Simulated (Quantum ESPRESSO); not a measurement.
# Run report: Pd, band-structure run (part 1 of 2)

Pd (2 atoms in the cell), computed with Kohn-Sham DFT of a periodic cell, PBEsol, GBRV 1.5 PBEsol, no spin polarisation (Quantum ESPRESSO 7.5).

The structure derives from a Materials Project entry.

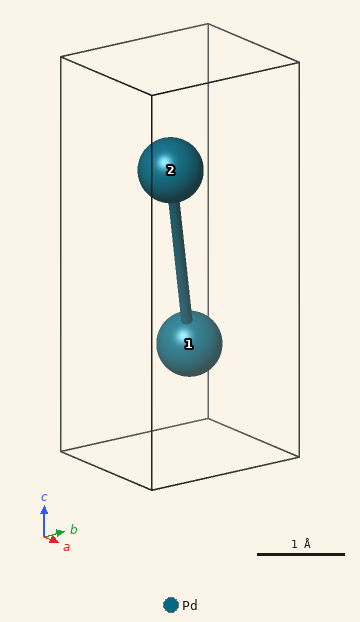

**Figure 1.** The structure as given in the input (ball-and-stick view of the cell of the calculation, seen slightly off an axis; atoms are numbered from 1 in the order of the input). An atom can appear more than once, as a periodic image. Near neighbours in the periodic cell (some may lie outside the picture): Pd has 12 Pd at 2.78 to 2.82 Å.

Key numbers

| quantity | value |
| --- | --- |
| outcome | converged |
| space group (tolerance 0.01 Å) | P6₃/mmc (194) |
| electrons treated | 32 |
| free energy | −5405.1460 eV |
| Fermi energy | 17.294 eV |
| gap on the k-point mesh | none (metallic) |
| pressure | −10.08 GPa |
| largest force (length of the vector) | under 0.001 eV/Å |
| hardware | 2 threads of Arm Neoverse V1, 24 GiB of memory available, shared host |
| wall time | 22 s (CPU time 43 s) |
| peak memory | 0.2 GiB |

Remarks

Notes on the run: negative rho. The cell is under a tension of 10.1 GPa at this level, so it is not at its equilibrium volume.

The input
```
&CONTROL
  calculation = 'scf'
  prefix = 'pwscf'
  outdir = './tmp'
  pseudo_dir = './pseudo'
  tprnfor = .true.
  tstress = .true.
  disk_io = 'low'
/
&SYSTEM
  ibrav = 0
  celldm(1) = 8
  nat = 2
  ntyp = 1
  ecutwfc = 45
  ecutrho = 360
  nbnd = 24
  occupations = 'smearing'
  smearing = 'fd'
  degauss = 0.00367493
/
&ELECTRONS
  conv_thr = 4d-10
  electron_maxstep = 120
  mixing_beta = 0.5
/
ATOMIC_SPECIES
Pd   106.4200 pd_pbesol_v1.4.uspp.F.UPF
CELL_PARAMETERS alat
  0.6575455699070   0.0000000000000   0.0000000000000
 -0.3287727849535   0.5694511676878   0.0000000000000
  0.0000000000000   0.0000000000000   1.0934175037747
ATOMIC_POSITIONS crystal
Pd     0.3333333333    0.6666666667    0.2500000000
Pd     0.6666666667    0.3333333333    0.7500000000
K_POINTS automatic
11 11 6 0 0 0
```

File bands.in
```
&CONTROL
  calculation = 'bands'
  prefix = 'pwscf'
  outdir = './tmp'
  pseudo_dir = './pseudo'
  disk_io = 'low'
  verbosity = 'high'
/
&SYSTEM
  ibrav = 0
  celldm(1) = 8
  nat = 2
  ntyp = 1
  ecutwfc = 45
  ecutrho = 360
  nbnd = 24
  occupations = 'smearing'
  smearing = 'fd'
  degauss = 0.00367493
/
&ELECTRONS
  conv_thr = 1d-08
  electron_maxstep = 120
  mixing_beta = 0.5
  diago_full_acc = .true.
  startingwfc = 'random'
/
ATOMIC_SPECIES
Pd   106.4200 pd_pbesol_v1.4.uspp.F.UPF
CELL_PARAMETERS alat
  0.6575455699070   0.0000000000000   0.0000000000000
 -0.3287727849535   0.5694511676878   0.0000000000000
  0.0000000000000   0.0000000000000   1.0934175037747
ATOMIC_POSITIONS crystal
Pd     0.3333333333    0.6666666667    0.2500000000
Pd     0.6666666667    0.3333333333    0.7500000000
K_POINTS crystal
60
 0.0000000000  0.0000000000  0.0000000000 1
 0.0625000000  0.0000000000  0.0000000000 1
 0.1250000000  0.0000000000  0.0000000000 1
 0.1875000000  0.0000000000  0.0000000000 1
 0.2500000000  0.0000000000  0.0000000000 1
 0.3125000000  0.0000000000  0.0000000000 1
 0.3750000000  0.0000000000  0.0000000000 1
 0.4375000000  0.0000000000  0.0000000000 1
 0.5000000000  0.0000000000  0.0000000000 1
 0.4583333333  0.0833333333  0.0000000000 1
 0.4166666667  0.1666666667  0.0000000000 1
 0.3750000000  0.2500000000  0.0000000000 1
 0.3333333333  0.3333333333  0.0000000000 1
 0.2962962963  0.2962962963  0.0000000000 1
 0.2592592593  0.2592592593  0.0000000000 1
 0.2222222222  0.2222222222  0.0000000000 1
 0.1851851852  0.1851851852  0.0000000000 1
 0.1481481481  0.1481481481  0.0000000000 1
 0.1111111111  0.1111111111  0.0000000000 1
 0.0740740741  0.0740740741  0.0000000000 1
 0.0370370370  0.0370370370  0.0000000000 1
 0.0000000000  0.0000000000  0.0000000000 1
 0.0000000000  0.0000000000  0.1250000000 1
 0.0000000000  0.0000000000  0.2500000000 1
 0.0000000000  0.0000000000  0.3750000000 1
 0.0000000000  0.0000000000  0.5000000000 1
 0.0625000000  0.0000000000  0.5000000000 1
 0.1250000000  0.0000000000  0.5000000000 1
 0.1875000000  0.0000000000  0.5000000000 1
 0.2500000000  0.0000000000  0.5000000000 1
 0.3125000000  0.0000000000  0.5000000000 1
 0.3750000000  0.0000000000  0.5000000000 1
 0.4375000000  0.0000000000  0.5000000000 1
 0.5000000000  0.0000000000  0.5000000000 1
 0.4666666667  0.0666666667  0.5000000000 1
 0.4333333333  0.1333333333  0.5000000000 1
 0.4000000000  0.2000000000  0.5000000000 1
 0.3666666667  0.2666666667  0.5000000000 1
 0.3333333333  0.3333333333  0.5000000000 1
 0.3030303030  0.3030303030  0.5000000000 1
 0.2727272727  0.2727272727  0.5000000000 1
 0.2424242424  0.2424242424  0.5000000000 1
 0.2121212121  0.2121212121  0.5000000000 1
 0.1818181818  0.1818181818  0.5000000000 1
 0.1515151515  0.1515151515  0.5000000000 1
 0.1212121212  0.1212121212  0.5000000000 1
 0.0909090909  0.0909090909  0.5000000000 1
 0.0606060606  0.0606060606  0.5000000000 1
 0.0303030303  0.0303030303  0.5000000000 1
 0.0000000000  0.0000000000  0.5000000000 1
 0.5000000000  0.0000000000  0.5000000000 1
 0.5000000000  0.0000000000  0.3750000000 1
 0.5000000000  0.0000000000  0.2500000000 1
 0.5000000000  0.0000000000  0.1250000000 1
 0.5000000000  0.0000000000  0.0000000000 1
 0.3333333333  0.3333333333  0.0000000000 1
 0.3333333333  0.3333333333  0.1250000000 1
 0.3333333333  0.3333333333  0.2500000000 1
 0.3333333333  0.3333333333  0.3750000000 1
 0.3333333333  0.3333333333  0.5000000000 1
```

Launched with:
```bash
OMP_NUM_THREADS=1 mpirun -n 2 pw.x -nk 2 -in pw.in > pw.out
OMP_NUM_THREADS=1 mpirun -n 2 pw.x -nk 2 -in bands.in > bands.out
```

What the program printed
```
This program is part of the open-source Quantum ESPRESSO suite
     for quantum simulation of materials; please cite
         "P. Giannozzi et al., J. Phys.:Condens. Matter 21 395502 (2009);
         "P. Giannozzi et al., J. Phys.:Condens. Matter 29 465901 (2017);
         "P. Giannozzi et al., J. Chem. Phys. 152 154105 (2020);
          URL
     in publications or presentations arising from this work. More details at

     Message from routine setup:
     using ibrav=0 with symmetry is DISCOURAGED, use correct ibrav instead

     K-points division:     npool     =       2
     Subspace diagonalization in iterative solution of the eigenvalue problem:
     a serial algorithm will be used

     G-vector sticks info
     --------------------
     sticks:   dense  smooth     PW     G-vecs:    dense   smooth      PW
     Sum         685     349    109                24113     8545    1521

     Using Slab Decomposition

     bravais-lattice index     =            0
     lattice parameter (alat)  =       8.0000  a.u.
     unit-cell volume          =     209.6227 (a.u.)^3
     number of atoms/cell      =            2
     number of atomic types    =            1
     number of electrons       =        32.00
     number of Kohn-Sham states=           24
     kinetic-energy cutoff     =      45.0000  Ry
     charge density cutoff     =     360.0000  Ry
     scf convergence threshold =      4.0E-10
     mixing beta               =       0.5000
     number of iterations used =            8  plain     mixing
     Exchange-correlation= SLA  PW   PSX  PSC
                           (   1   4  10   8   0   0   0)

     celldm(1)=   8.000000  celldm(2)=   0.000000  celldm(3)=   0.000000
     celldm(4)=   0.000000  celldm(5)=   0.000000  celldm(6)=   0.000000

     crystal axes: (cart. coord. in units of alat)
               a(1) = (   0.657546   0.000000   0.000000 )
               a(2) = (  -0.328773   0.569451   0.000000 )
               a(3) = (   0.000000   0.000000   1.093418 )

     reciprocal axes: (cart. coord. in units 2 pi/alat)
               b(1) = (  1.520807  0.878038 -0.000000 )
               b(2) = (  0.000000  1.756077  0.000000 )
               b(3) = (  0.000000 -0.000000  0.914564 )

     PseudoPot. # 1 for Pd read from file:
     pd_pbesol_v1.4.uspp.F.UPF
     Pseudo is Ultrasoft + core correction, Zval = 16.0
     Generated by new atomic code, or converted to UPF format
     Using radial grid of  887 points,  6 beta functions with:
                l(1) =   0
                l(2) =   0
                l(3) =   1
                l(4) =   1
                l(5) =   2
                l(6) =   2
     Q(r) pseudized with  8 coefficients,  rinner =    1.130   1.130   1.130
                                                       1.130   1.130

     atomic species   valence    mass     pseudopotential
     Pd               16.00   106.42000     Pd( 1.00)

     24 Sym. Ops., with inversion, found (12 have fractional translation)

   Cartesian axes

     site n.     atom                  positions (alat units)
         1        Pd     tau(   1) = (  -0.0000000   0.3796341   0.2733544  )
         2        Pd     tau(   2) = (   0.3287728   0.1898171   0.8200631  )

     number of k points=    64  Fermi-Dirac smearing, width (Ry)=  0.0037
                       cart. coord. in units 2pi/alat
        k(    1) = (   0.0000000   0.0000000   0.0000000), wk =   0.0027548
        k(    2) = (   0.0000000   0.0000000   0.1524273), wk =   0.0055096
        k(    3) = (   0.0000000   0.0000000   0.3048546), wk =   0.0055096
        k(    4) = (   0.0000000   0.0000000  -0.4572819), wk =   0.0027548
        k(    5) = (   0.0000000   0.1596433   0.0000000), wk =   0.0165289
        k(    6) = (   0.0000000   0.1596433   0.1524273), wk =   0.0330579
        k(    7) = (   0.0000000   0.1596433   0.3048546), wk =   0.0330579
        k(    8) = (   0.0000000   0.1596433  -0.4572819), wk =   0.0165289
        k(    9) = (   0.0000000   0.3192867   0.0000000), wk =   0.0165289
        k(   10) = (   0.0000000   0.3192867   0.1524273), wk =   0.0330579
        k(   11) = (   0.0000000   0.3192867   0.3048546), wk =   0.0330579
        k(   12) = (   0.0000000   0.3192867  -0.4572819), wk =   0.0165289
        k(   13) = (   0.0000000   0.4789300   0.0000000), wk =   0.0165289
        k(   14) = (   0.0000000   0.4789300   0.1524273), wk =   0.0330579
        k(   15) = (   0.0000000   0.4789300   0.3048546), wk =   0.0330579
        k(   16) = (   0.0000000   0.4789300  -0.4572819), wk =   0.0165289
        k(   17) = (   0.0000000   0.6385734   0.0000000), wk =   0.0165289
        k(   18) = (   0.0000000   0.6385734   0.1524273), wk =   0.0330579
        k(   19) = (   0.0000000   0.6385734   0.3048546), wk =   0.0330579
        k(   20) = (   0.0000000   0.6385734  -0.4572819), wk =   0.0165289
        k(   21) = (   0.0000000   0.7982167   0.0000000), wk =   0.0165289
        k(   22) = (   0.0000000   0.7982167   0.1524273), wk =   0.0330579
        k(   23) = (   0.0000000   0.7982167   0.3048546), wk =   0.0330579
        k(   24) = (   0.0000000   0.7982167  -0.4572819), wk =   0.0165289
        k(   25) = (   0.1382552   0.2394650   0.0000000), wk =   0.0165289
        k(   26) = (   0.1382552   0.2394650   0.1524273), wk =   0.0330579
        k(   27) = (   0.1382552   0.2394650   0.3048546), wk =   0.0330579
        k(   28) = (   0.1382552   0.2394650  -0.4572819), wk =   0.0165289
        k(   29) = (   0.1382552   0.3991084   0.0000000), wk =   0.0330579
        k(   30) = (   0.1382552   0.3991084   0.1524273), wk =   0.0661157
        k(   31) = (   0.1382552   0.3991084   0.3048546), wk =   0.0661157
        k(   32) = (   0.1382552   0.3991084  -0.4572819), wk =   0.0330579
        k(   33) = (   0.1382552   0.5587517   0.0000000), wk =   0.0330579
        k(   34) = (   0.1382552   0.5587517   0.1524273), wk =   0.0661157
        k(   35) = (   0.1382552   0.5587517   0.3048546), wk =   0.0661157
        k(   36) = (   0.1382552   0.5587517  -0.4572819), wk =   0.0330579
        k(   37) = (   0.1382552   0.7183951   0.0000000), wk =   0.0330579
        k(   38) = (   0.1382552   0.7183951   0.1524273), wk =   0.0661157
        k(   39) = (   0.1382552   0.7183951   0.3048546), wk =   0.0661157
        k(   40) = (   0.1382552   0.7183951  -0.4572819), wk =   0.0330579
        k(   41) = (   0.1382552   0.8780384   0.0000000), wk =   0.0165289
        k(   42) = (   0.1382552   0.8780384   0.1524273), wk =   0.0330579
        k(   43) = (   0.1382552   0.8780384   0.3048546), wk =   0.0330579
        k(   44) = (   0.1382552   0.8780384  -0.4572819), wk =   0.0165289
        k(   45) = (   0.2765104   0.4789300   0.0000000), wk =   0.0165289
        k(   46) = (   0.2765104   0.4789300   0.1524273), wk =   0.0330579
        k(   47) = (   0.2765104   0.4789300   0.3048546), wk =   0.0330579
        k(   48) = (   0.2765104   0.4789300  -0.4572819), wk =   0.0165289
        k(   49) = (   0.2765104   0.6385734   0.0000000), wk =   0.0330579
        k(   50) = (   0.2765104   0.6385734   0.1524273), wk =   0.0661157
        k(   51) = (   0.2765104   0.6385734   0.3048546), wk =   0.0661157
        k(   52) = (   0.2765104   0.6385734  -0.4572819), wk =   0.0330579
        k(   53) = (   0.2765104   0.7982167   0.0000000), wk =   0.0330579
        k(   54) = (   0.2765104   0.7982167   0.1524273), wk =   0.0661157
        k(   55) = (   0.2765104   0.7982167   0.3048546), wk =   0.0661157
        k(   56) = (   0.2765104   0.7982167  -0.4572819), wk =   0.0330579
        k(   57) = (   0.4147656   0.7183951   0.0000000), wk =   0.0165289
        k(   58) = (   0.4147656   0.7183951   0.1524273), wk =   0.0330579
        k(   59) = (   0.4147656   0.7183951   0.3048546), wk =   0.0330579
        k(   60) = (   0.4147656   0.7183951  -0.4572819), wk =   0.0165289
        k(   61) = (   0.4147656   0.8780384   0.0000000), wk =   0.0165289
        k(   62) = (   0.4147656   0.8780384   0.1524273), wk =   0.0330579
        k(   63) = (   0.4147656   0.8780384   0.3048546), wk =   0.0330579
        k(   64) = (   0.4147656   0.8780384  -0.4572819), wk =   0.0165289

     Dense  grid:    24113 G-vectors     FFT dimensions: (  32,  32,  54)

     Smooth grid:     8545 G-vectors     FFT dimensions: (  24,  24,  40)

     Initial potential from superposition of free atoms

     starting charge      31.0000, renormalised to      32.0000

     negative rho (up, down):  1.555E-01 0.000E+00
     Starting wfcs are   24 randomized atomic wfcs

     Self-consistent Calculation

     iteration #  1     ecut=    45.00 Ry     beta= 0.50
     Davidson diagonalization with overlap
     ethr =  1.00E-02,  avg # of iterations =  5.1

     negative rho (up, down):  1.541E-01 0.000E+00

     total energy              =    -396.48633837 Ry
     estimated scf accuracy    <       2.50117303 Ry

     iteration #  2     ecut=    45.00 Ry     beta= 0.50
     Davidson diagonalization with overlap
     ethr =  7.82E-03,  avg # of iterations =  2.0

     negative rho (up, down):  1.557E-01 0.000E+00

     total energy              =    -397.18116871 Ry
     estimated scf accuracy    <       0.43198306 Ry

     iteration #  3     ecut=    45.00 Ry     beta= 0.50
     Davidson diagonalization with overlap
     ethr =  1.35E-03,  avg # of iterations =  2.1

     negative rho (up, down):  1.564E-01 0.000E+00

     total energy              =    -397.27035196 Ry
     estimated scf accuracy    <       0.00342645 Ry

     iteration #  4     ecut=    45.00 Ry     beta= 0.50
     Davidson diagonalization with overlap
     ethr =  1.07E-05,  avg # of iterations =  2.9

     negative rho (up, down):  1.566E-01 0.000E+00

     total energy              =    -397.27085895 Ry
     estimated scf accuracy    <       0.00025385 Ry

     iteration #  5     ecut=    45.00 Ry     beta= 0.50
     Davidson diagonalization with overlap
     ethr =  7.93E-07,  avg # of iterations =  2.2

     negative rho (up, down):  1.569E-01 0.000E+00

     total energy              =    -397.27090318 Ry
     estimated scf accuracy    <       0.00000173 Ry

     iteration #  6     ecut=    45.00 Ry     beta= 0.50
     Davidson diagonalization with overlap
     ethr =  5.41E-09,  avg # of iterations =  2.0

     negative rho (up, down):  1.569E-01 0.000E+00

     total energy              =    -397.27090358 Ry
     estimated scf accuracy    <          9.1E-09 Ry

     iteration #  7     ecut=    45.00 Ry     beta= 0.50
     Davidson diagonalization with overlap
     ethr =  2.86E-11,  avg # of iterations =  2.6

     negative rho (up, down):  1.569E-01 0.000E+00

     total energy              =    -397.27090359 Ry
     estimated scf accuracy    <          3.5E-09 Ry

     iteration #  8     ecut=    45.00 Ry     beta= 0.50
     Davidson diagonalization with overlap
     ethr =  1.10E-11,  avg # of iterations =  1.2

     negative rho (up, down):  1.569E-01 0.000E+00

     End of self-consistent calculation

          k = 0.0000 0.0000 0.0000 (  1099 PWs)   bands (ev):

   -32.5027 -32.2747 -32.2747 -32.2302 -32.2302 -32.1786  10.4107  12.3108
    14.5535  14.7405  14.7405  15.0701  15.0701  15.7253  15.7253  17.0671
    17.0671  18.1605  23.8840  34.7850  36.4759  37.2784  39.2834  39.2834

          k = 0.0000 0.0000 0.1524 (  1081 PWs)   bands (ev):

   -32.4814 -32.2716 -32.2716 -32.2332 -32.2332 -32.2007  10.6437  12.3435
    14.4934  14.6902  14.6902  14.9995  14.9995  15.8937  15.8937  17.0352
    17.0352  17.1903  25.2295  34.3817  36.5186  36.7518  39.0978  39.0978

          k = 0.0000 0.0000 0.3049 (  1069 PWs)   bands (ev):

   -32.4228 -32.2635 -32.2635 -32.2608 -32.2413 -32.2413  11.2785  12.3526
    14.3952  14.6453  14.6453  14.8416  14.8416  15.6012  16.2583  16.2583
    16.9036  16.9036  27.9813  33.4202  35.6469  35.8434  39.0318  39.0318

          k = 0.0000 0.0000-0.4573 (  1074 PWs)   bands (ev):

   -32.3422 -32.3422 -32.2524 -32.2524 -32.2524 -32.2524  12.0224  12.0224
    14.5890  14.5890  14.6990  14.6990  14.6990  14.6990  16.6328  16.6328
    16.6328  16.6328  31.0350  31.0350  35.2824  35.2824  39.4637  39.4637

          k = 0.0000 0.1596 0.0000 (  1079 PWs)   bands (ev):

   -32.4940 -32.2966 -32.2815 -32.2529 -32.2343 -32.1817  10.6692  12.4916
    14.4031  14.8601  14.9105  15.0019  15.2268  15.5153  15.6217  16.2311
    17.1106  19.3416  23.8955  34.6165  36.5479  36.7684  37.6360  38.6198

          k = 0.0000 0.1596 0.1524 (  1077 PWs)   bands (ev):

   -32.4743 -32.2928 -32.2783 -32.2586 -32.2375 -32.2001  10.8961  12.5346
    14.4114  14.6965  14.8436  14.8722  15.1507  15.7186  15.8173  16.0769
    17.0672  18.4656  25.3248  34.3967  36.2101  36.7441  37.7442  37.7913

          k = 0.0000 0.1596 0.3049 (  1081 PWs)   bands (ev):

   -32.4204 -32.2849 -32.2813 -32.2697 -32.2461 -32.2407  11.5168  12.5721
    14.3706  14.5383  14.5867  14.7884  14.9892  15.3194  16.2102  16.2830
    16.9090  17.4115  28.1211  33.6273  35.4859  35.7977  37.5445  38.1552

          k = 0.0000 0.1596-0.4573 (  1070 PWs)   bands (ev):

   -32.3477 -32.3477 -32.2662 -32.2662 -32.2579 -32.2579  12.2560  12.2560
    14.3022  14.3022  14.7513  14.7513  14.8432  14.8432  16.6096  16.6096
    16.7875  16.7875  31.2055  31.2055  35.2192  35.2192  38.0596  38.0596

          k = 0.0000 0.3193 0.0000 (  1072 PWs)   bands (ev):

   -32.4696 -32.3555 -32.3129 -32.2994 -32.2456 -32.1912  11.3783  12.8864
    14.1687  14.7143  14.7528  15.3045  15.3771  15.3900  15.6665  15.6782
    17.1953  21.1248  23.9640  32.2622  35.3633  36.2820  36.8400  37.3448

          k = 0.0000 0.3193 0.1524 (  1076 PWs)   bands (ev):

   -32.4564 -32.3478 -32.3204 -32.2958 -32.2492 -32.2050  11.5735  12.9570
    14.2056  14.4716  14.6362  15.1883  15.2708  15.5517  15.7538  15.8866
    17.1275  19.8655  25.6601  32.4296  35.6397  35.6817  36.1803  37.4624
```
